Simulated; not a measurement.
## A convergence test on PbS (Galena): k mesh of the hybrid

How far can the k mesh of the hybrid be lowered for the gap of PbS (Galena)?

Main program and level: unnamed code; DFT, HSE06, plane waves, PAW; PAW set soft_1.

The database entry behind the starting cell differs from later determinations by our own check (about 0.1 % short), so it need not match the best structure at ambient conditions.

## 1. Set-up

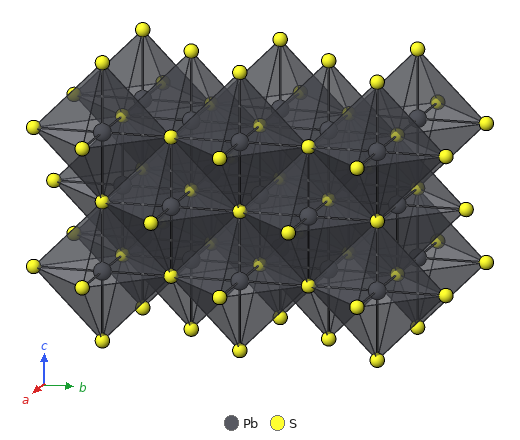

Start, viewed slightly off an axis; lead dark grey, sulfur yellow. 1×2×1 cells are drawn. This picture shows the conventional cell, with its axes. Some periodic images of atoms are drawn too.

The cell and positions come from the Crystallography Open Database and are kept as given unless a step says otherwise. Spin-orbit coupling is left out unless a step names it.

## 2. k mesh of the hybrid: 2×2×2

input.yaml

```yaml
crystal:
  lattice:
    - [0.0, 2.96575, 2.96575]
    - [2.96575, 0.0, 2.96575]
    - [2.96575, 2.96575, 0.0]
  atoms:
    - { symbol: Pb, position: [0.0, 0.0, 0.0] }
    - { symbol: S, position: [0.5, 0.5, 0.5] }
kpoints:
  mp_grid: { grid: [2, 2, 2] }
  band_path:
    path:
      - [0.0, 0.0, 0.0]
      - [0.5, 0.0, 0.5]
      - [0.625, 0.25, 0.625]
      - [0.375, 0.375, 0.75]
      - [0.5, 0.5, 0.5]
      - [0.5, 0.25, 0.75]
    npoints: 1
hamiltonian:
  xc: hse06
  pseudopotentials: { kind: paw, paw: { folder: soft_1 } }
scf:
  occupations: { method: fixed }
  n_extra_bands: 4
output:
  eigenvalues: true
```

Launch:

```bash
$ dft run input.yaml --threads 24 --pin off --max-ram 82944MiB --backend cuda --events-out ev --progress --plain --runs-dir out --devices 1 --max-vram 78GiB
```

Numbers of over 12 decimals in the logs are rounded to 6 here.

The program printed:

```text
scf.n_extra_bands = 4 over 10 filled bands (N_el = 20.0): the run solves 14 bands
exact exchange: scf.exx.singularity resolves to wigner_seitz, which cuts the screened interaction at the faces of the exchange supercell's Wigner-Seitz cell, so that each pair interacts once, at the shortest of its separations (the periodic images that this leaves out come, for a point-like exchange hole, to about 0.071 eV on a filled level). The cut falls within the interaction's reach, and what an exchange supercel [...]
GPUs: using 1 of 1 available (devices: 1).
Engine: dft, aarch64-unknown-linux-gnu
Pseudopotentials: kind: paw
Pseudopotential: Pb, paw, valence charge 14, recommended cutoff 420 eV (normal), soft_1/Pb.paw
Pseudopotential: S, paw, valence charge 6, recommended cutoff 420 eV (normal), soft_1/S.paw
Functional definition: HSE06
  parameter a = 0.25
  parameter omega = 0.11/bohr
  exchange = pbe_x - a*pbe_x_sr(omega) + a*exact_x_sr(omega)
  correlation = pbe_c
davidson cushion auto → on  (no smearing: the cushion is to keep the highest requested band from converging to the state above it; pin scf.eigensolver.cushion to override)
[...]
Crystal: 2 atoms, lattice volume = 52.172 Å³
Basis set: ecut = 420 eV, 965 PW (Γ)
Bands: 14, of which v1, the nominal top of the filled ones, is band 10 counted from 1 (9 counted from 0)
Symmetry: 48 space group operations
Space group: Fm-3m (ITA 225), of the structure as read, at distance tolerance 3.7e-5 Å
k-points: 3 of 8
Non-local potential: Pb, projectors of the file, l = 0: 2, l = 1: 2, l = 2: 2, l = 3: 1
Non-local potential: S, projectors of the file, l = 0: 2, l = 1: 2, l = 2: 1
PAW form: soft (Blöchl's): semilocal exchange-correlation on the pseudo side does not see the compensation charge
PAW frozen core: Pb, regenerated for the run's functional, and the local potential with it (the file was generated under x = pbe(κ = 0.804, μ = 0.219515), c = pbe(β = 0.066725))
PAW frozen core: S, regenerated for the run's functional, and the local potential with it (the file was generated under x = pbe(κ = 0.804, μ = 0.219515), c = pbe(β = 0.066725))
PAW one-centre angular grid: Pb, 590 points (default); XC on 64 Gauss nodes
PAW one-centre angular grid: S, 110 points (default); XC on 64 Gauss nodes
Initial density: superposition of atomic densities (chi_scale 0.1, normalization cell, long waves kept (reshape's long-wave potential 0.00 eV rms))
Initial wavefunctions: pseudopotential atomic-orbital guess
[...]
Functional: x = pbe(κ = 0.804, μ = 0.219515), c = pbe(β = 0.066725), warm-up for x = pbe(κ = 0.804, μ = 0.219515) + 0.25 (exact − pbe) at short range (hse, ω = 0.207870 Å⁻¹), c = pbe(β = 0.066725); HSE06 as pw.x's `hse` composes it (authors' and Libxc's form: `xc: wpbeh`)
SCF iter   1: F=—  HF=-12811.229477 eV  |F-HF|=—  |Δ(HF+E_count)|=         —  Δρ=4.49e-2  dr2=2.30e0  ethr=1.00e-1  ⟨swp⟩=4.7  Hψ=125  notcnv=0
preconditioner: auto → none  [insulator: Δε(μ)=0.742 eV  Ē_g=16.333 eV  n_scr=14 (ndim 8)  ℏωp=23.0 eV  f_vac=0.000]
SCF iter   2: F=—  HF=-12810.692571 eV  |F-HF|=—  |Δ(HF+E_count)|=   5.37e-1  Δρ=3.55e-2  dr2=1.11e0  ethr=1.15e-2  ⟨swp⟩=5.3  Hψ=119  notcnv=0  defer=2
[...]
SCF iter  10: F=-12810.598303 eV  HF=-12810.598303 eV  |F-HF|=1.26e-7  |Δ(HF+E_count)|=   2.65e-6  Δρ=1.73e-5  dr2=2.11e-7  ethr=1.23e-7  ⟨swp⟩=3.0  Hψ=109  notcnv=0
SCF 1 stopped early in 10 iterations: F = -12810.598303 eV  dr2 = 2.11e-7
  greatest PAW one-centre occupation: 0.983 electrons in one spin orbital (limit 2), on the Pb atom at site 0 (counted from 0), in its partial waves of l = 2
[...]
Exchange kernel: α = 0.2500, screened, ω = 0.2079 Å⁻¹, Wigner–Seitz truncation, v(0) = 747.4168 eV·Å³, q-mesh 2×2×2, nearest image of the exchange supercell L = 8.39 Å, pair-density grid 18×18×18, without the augmentation charges, whose exchange is taken in its separable form by FFT convolution over the k-point mesh (sized by the pseudopotential files, 24×24×24 at the most), smooth part of the exact exchange by density-matrix convolution in up to 189.8 MiB of GPU memory as planned if the GPU has room (build and FFT work areas not counted)
Frozen-core exchange: fock
SCF iter   1: F=—  HF=-12814.656186 eV  |F-HF|=—  |Δ(HF+E_count)|=         —  Δρ=5.47e-3  dr2=1.18e-2  ethr=1.05e-8  ⟨swp⟩=9.7  Hψ=320  notcnv=0
preconditioner: auto → none  [insulator: Δε(μ)=0.814 eV  Ē_g=17.426 eV  n_scr=14 (ndim 8)  ℏωp=23.0 eV  f_vac=0.009]
SCF iter   2: F=—  HF=-12814.652348 eV  |F-HF|=—  |Δ(HF+E_count)|=   3.84e-3  Δρ=3.34e-3  dr2=9.70e-3  ethr=1.05e-8  ⟨swp⟩=7.3  Hψ=233  notcnv=0
[...]
SCF iter   5: F=-12814.655097 eV  HF=-12814.655098 eV  |F-HF|=1.31e-7  |Δ(HF+E_count)|=   4.60e-5  Δρ=3.39e-5  dr2=3.84e-6  ethr=1.05e-8  ⟨swp⟩=4.3  Hψ=169  notcnv=0
SCF 2 stopped early in 5 iterations: F = -12814.655097 eV  dr2 = 3.84e-6
hybrid outer 1: dexx = +3.871e-3 eV, tail = 1.69e-5 eV
[...]
Exchange kernel: α = 0.2500, screened, ω = 0.2079 Å⁻¹, Wigner–Seitz truncation, v(0) = 747.4168 eV·Å³, q-mesh 2×2×2, nearest image of the exchange supercell L = 8.39 Å, pair-density grid 18×18×18, without the augmentation charges, whose exchange is taken in its separable form by FFT convolution over the k-point mesh (sized by the pseudopotential files, 24×24×24 at the most), smooth part of the exact exchange by density-matrix convolution in up to 189.8 MiB of GPU memory as planned if the GPU has room (build and FFT work areas not counted)
Frozen-core exchange: fock
SCF iter   1: F=—  HF=-12814.655038 eV  |F-HF|=—  |Δ(HF+E_count)|=         —  Δρ=7.60e-5  dr2=4.50e-6  ethr=4.22e-7  ⟨swp⟩=2.7  Hψ=103  notcnv=0
[...]
SCF iter   2: F=—  HF=-12814.655038 eV  |F-HF|=—  |Δ(HF+E_count)|=   3.53e-7  Δρ=7.97e-5  dr2=4.91e-6  ethr=2.22e-8  ⟨swp⟩=4.0  Hψ=119  notcnv=0
iter 3 solved again at ethr=9.46e-10 eV; its pass at ethr=2.22e-8 eV (dr2=1.89e-7 eV) is discarded
SCF iter   3: F=—  HF=-12814.655037 eV  |F-HF|=—  |Δ(HF+E_count)|=   1.04e-6  Δρ=1.75e-5  dr2=2.48e-7  ethr=9.46e-10  ⟨swp⟩=3.7  Hψ=216  notcnv=0
SCF iter   4: F=-12814.655037 eV  HF=-12814.655037 eV  |F-HF|=9.46e-11  |Δ(HF+E_count)|=   3.80e-8  Δρ=1.13e-6  dr2=3.57e-8  ethr=9.28e-10  ⟨swp⟩=3.3  Hψ=112  notcnv=0
SCF 3 converged in 4 iterations: F = -12814.655037 eV  dr2 = 3.57e-8
hybrid outer 2: dexx = +3.346e-7 eV, tail = 7.33e-8 eV, Δε = 2.34e-3 eV (about 1.98e-4 eV left of the loop's levels)
[...]
NSCF: frozen V_eff on 6 k-points
hybrid SCF converged: 2 outer / 9 inner (+10 warm-up), last move |dexx| = 3.35e-7 eV, tail = 7.33e-8 eV
Stability not checked: this state was not tested for a lower state beside it, because the functional holds exact exchange (a hybrid, or Hartree-Fock), whose exchange loop this test does not read (fock_operator; see scf.lower_state_search)
Free energy (F): -12814.655037 eV
Frozen-core exchange: fock
Harris-Foulkes:  -12814.655037 eV  (|F-HF|=9.46e-11)
Internal energy: -12814.655037 eV  (E = F + TS)
E sigma→0 (E₀):  -12814.655037 eV
Fermi energy:    8.481387 eV
--- Per-component energies (eV) ---
  E_band       = -80.115445
  E_kinetic    = 400.324853
  E_local      = -1190.788785  (includes V_loc(G=0)·N_el)
  E_nonlocal   = 339.105547
  E_hartree    = 449.313951
  E_xc         = -238.149043
  E_vxc        = -179.436008  (∫ρ·V_xc dr)
  E_exx        = -42.896111  (= α·E_x^exact, valence–valence)
  E_paw        = -11018.446452  (= ΣΔE_a)
  E_vpaw       = -262.155702  (= ΣTr[D̂ρ^β])
  E_aug_tail   = -0.000006  (compensation charges beyond the density's cutoff)
  E_ewald      = -1513.356403
  E_core_change = 0.237411  (= ΣΔE_core)
  E_smearing   = -0.000000  (= −TS)
  E_closure    = 0.000000  (closes the sum)
  Σ components = -12814.655037   (vs F -12814.655037, Δ=0.00e0)
--- Band table (eV) ---
  k-point 0: bands = [... 6 lower, 2.0080, 6.0773, 6.0773, 6.0773, 14.3567, 14.3567, 14.3567, 15.8572]
  k-point 1: bands = [... 6 lower, -1.3649, 6.5162, 6.5162, 8.4814, 9.2960, 10.8562, 10.8562, 17.9533]
  k-point 2: bands = [... 6 lower, 0.5396, 2.7396, 4.6612, 4.6612, 12.8139, 15.0068, 15.0068, 15.0510]
```

Run time: 2.8 s. Hardware: 1 × NVIDIA GB200 (shared by 2 runs) with 24 threads of Arm Neoverse V2, shared host; peak memory 1.1 GiB.

This step gave:

* gap: 0.8146 eV
* valence top at: L
* conduction bottom at: L
* least direct gap: 0.8146 eV
* exact-exchange fraction: 0.25

The gap is direct, at (0.500, 0.500, 0.500).

## 3. k mesh of the hybrid: 4×4×4

input.yaml, as its differences from that of step 2:

```diff
@@ -9,3 +9,3 @@
 kpoints:
-  mp_grid: { grid: [2, 2, 2] }
+  mp_grid: { grid: [4, 4, 4] }
   band_path:
```

The program printed:

```text
[...]
GPUs: using 1 of 1 available (devices: 1).
[...]
device memory: the entry about to start is reckoned to put 2.0 GiB on a device that reports 180.2 GiB free (of which the cap on the GPU budget leaves the run 78.0 GiB)
GPU FFT provider: cuFFT
GPU libraries: cuBLAS 13.8.1, cuFFT 12.4.0, cuSOLVER 12.3.2
GPU matrix products: emulated (plane waves: as basis.precision tells), large ones in fixed point in workspaces of 1.00 GiB
[...]
Internal energy: -12815.949693 eV  (E = F + TS)
E sigma→0 (E₀):  -12815.949693 eV
Fermi energy:    8.284793 eV
[...]
--- Band table (eV; the first three rows and the last of 8) ---
  k-point 0: bands = [... 6 lower, 1.8737, 5.7362, 5.7362, 5.7362, 14.3262, 14.3262, 14.3262, 15.6986]
  k-point 1: bands = [... 6 lower, 0.1678, 5.9079, 5.9079, 7.0024, 11.1846, 12.1170, 12.1170, 15.8350]
  k-point 2: bands = [... 6 lower, -1.3925, 6.1428, 6.1428, 8.2848, 9.0879, 10.7665, 10.7665, 17.7459]
  k-point 7: bands = [... 6 lower, -0.3146, 3.2739, 3.2739, 7.0604, 11.0405, 13.6873, 13.6873, 17.3118]
[key lines of the parts left out:]
Free energy (F): -12815.949693 eV
```

Run time: 4 s. Hardware: 1 × NVIDIA GB200 (shared by 2 runs) with 24 threads; peak memory 1.2 GiB.

Numbers from this step:

```yaml
gap: 0.8031 eV
valence_top_at: L
conduction_bottom_at: L
least_direct_gap: 0.8031 eV
```

The gap is 0.803 eV, −0.012 eV from the run before at this level.

## 4. k mesh of the hybrid: 6×6×6

input.yaml, as its differences from that of step 3:

```diff
@@ -9,3 +9,3 @@
 kpoints:
-  mp_grid: { grid: [4, 4, 4] }
+  mp_grid: { grid: [6, 6, 6] }
   band_path:
```

The program printed:

```text
[...]
GPUs: using 1 of 1 available (devices: 1).
[...]
GPU FFT provider: cuFFT
GPU libraries: cuBLAS 13.8.1, cuFFT 12.4.0, cuSOLVER 12.3.2
[...]
Crystal: 2 atoms, lattice volume = 52.172 Å³
Basis set: ecut = 420 eV, 965 PW (Γ)
Bands: 14, of which v1, the nominal top of the filled ones, is band 10 counted from 1 (9 counted from 0)
[... 1 set-up line as in the run before ...]
[...]
k-points: 16 of 216
[...]
E sigma→0 (E₀):  -12815.964087 eV
Fermi energy:    8.291829 eV
[...]
--- Band table (eV; the first three rows and the last of 16) ---
  k-point 0: bands = [... 6 lower, 1.8695, 5.7325, 5.7325, 5.7325, 14.3280, 14.3280, 14.3280, 15.6984]
  k-point 1: bands = [... 6 lower, 0.9552, 5.8129, 5.8129, 6.4391, 12.3403, 12.9893, 12.9893, 15.6430]
  k-point 2: bands = [... 6 lower, -0.5938, 6.0141, 6.0141, 7.5273, 10.2235, 11.4010, 11.4010, 16.3778]
  k-point 15: bands = [... 6 lower, -0.1347, 2.8293, 3.7720, 6.2209, 12.0769, 13.1821, 14.2055, 16.0189]
[key lines of the parts left out:]
Free energy (F): -12815.964087 eV
```

Run time: 4.5 s. Hardware: 1 × NVIDIA GB200 (shared by 2 runs) with 24 threads; peak memory 1.3 GiB.

This step gave:

```
gap                  : 0.7948 eV
valence top at       : L
conduction bottom at : L
least direct gap     : 0.7948 eV
```

The gap is 0.795 eV, −0.008 eV from the run before at this level.

## 5. The series

Differences are against the last row; a negative gap means that bands overlap, and a run with a band path holds that path's time. Times are wall times on 1 × NVIDIA GB200 (shared by 2 runs) with 24 threads of Arm Neoverse V2, shared host, good to a factor of about two.

| k mesh of the hybrid | gap (eV) | direct gap (eV) | gap error (eV) | energy error (meV/atom) | irreducible k | time |
| --- | --- | --- | --- | --- | --- | --- |
| 2×2×2 | 0.815 | 0.815 | +0.020 | +654.5 | 3 | 2.8 s |
| 4×4×4 | 0.803 | 0.803 | +0.008 | +7.2 | 8 | 4 s |
| 6×6×6 | 0.795 | 0.795 | +0.000 | +0.0 | 16 | 4.5 s |

## 6. Results

```yaml
2x2x2: 0.815 eV
4x4x4: 0.803 eV
6x6x6: 0.795 eV
```

What this shows: The gap holds to 0.02 eV from 2×2×2 on, the cheapest setting tried. At 2×2×2 the gap is off by +0.020 eV and the energy by +655 meV/atom. The gap is read over the mesh and added points near the edges, so meshes differ mainly through the density and, for a hybrid, the exchange operator.

[Paths, hosts, dates, memory and timing lines, banners, echoed tables and standing remarks are left out of the program output.]

[Logs are printed without paths, hosts, clocks, repeated set-up lines and the standing remarks that a program may print on its own settings, such as how far it seeks lower states.]

[Runs of the session that timed out or met a known fault of the program may be left out.]

[Cells called generated may have been cut or substituted from an entry of the Crystallography Open Database or the Materials Project.]

[Hosts, paths, dates, database ids (printed as entryN), source tags and the programs' standing remarks are cut or masked in the printed files.]
